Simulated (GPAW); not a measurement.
# XANES of MgO at the O K edge

Periclase (MgO) (space group Fm3̄m, No. 225), with a = 4.217 Å. Nearest to the absorbing atom are six Mg at 2.11 Å. The O K edge was computed with RPBE in GPAW, from dipole transitions into the empty bands. One of the 16 atoms of the repeated cell carries a full core hole. The lines are broadened by a Gaussian of 0.9 eV full width that widens to 3.5 eV at 25 eV.

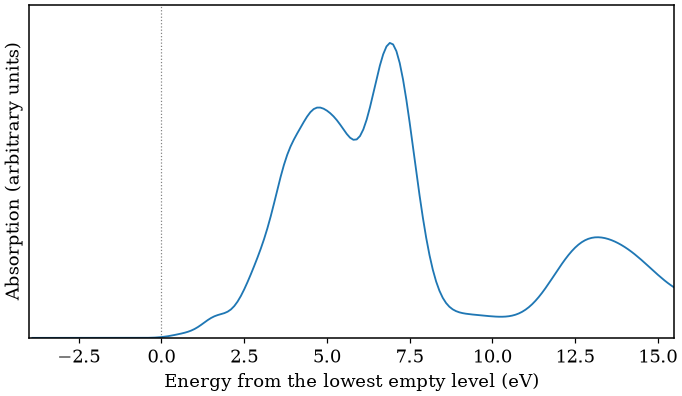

The strongest maximum lies 6.9 eV above the lowest empty level; further maxima stand at 4.8 eV and 13.2 eV (78 % and 34 % of its height). It climbs through half its greatest height at 3.5 eV. With holes 6.0 Å apart the shape may not be converged with the size of the cell.

What the underlying runs cost (GPAW, RPBE, MgO, cutoff 500 eV), all on 4 MPI ranks of Intel Xeon Gold 6455B (Sapphire Rapids), shared host:

| run | atoms | k-mesh | spectrum's k-mesh | empty bands | core hole | wall time |
| --- | --- | --- | --- | --- | --- | --- |
| SCF | 2 | 10×10×10 | – | – | – | 4.8 s |
| core-level spectrum | 16 | 4×4×4 | 5×5×5 | 92 | FCH | 41 s |
